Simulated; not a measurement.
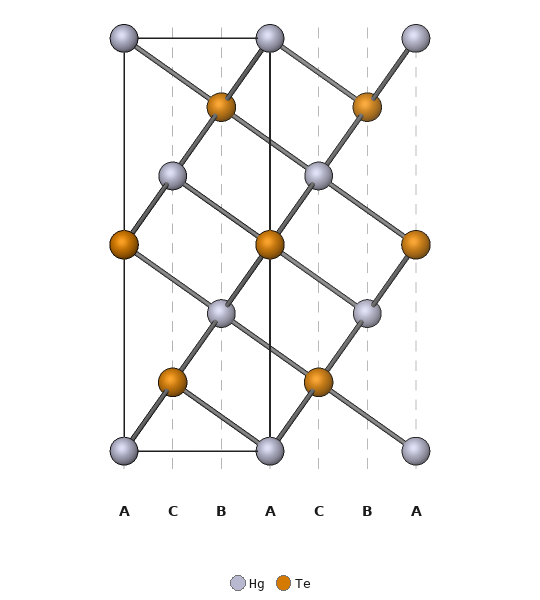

Projection along an edge of the hexagonal mesh, stacking direction [111] upwards. The dashed lines mark the three columns A (0, 0), B (1/3, 2/3) and C (2/3, 1/3). The box is the hexagonal cell of the face-centred cubic lattice. The sequence starts with the first layer at or above the cell's origin.

HgTe. Coordinates: the input geometry of an electronic-structure calculation (not necessarily at equilibrium).

List the layers of one repeat.

Answer. Hg(A) – Te(C) – Hg(B) – Te(A) – Hg(C) – Te(B) (six layers in 10.66 Å).

How are the Te layers alone stacked?

Answer. Te layers alone: CAB, the cubic close-packed type.

Which positions between or in the Te layers do the other atoms fill?

Answer. Hg: three octahedral sites (per hexagonal cell).

Run time: the PBE single point behind this (16 atoms in its input) took 4.8 s (wall time) on 4 threads (processor not recorded). The program was a development build.
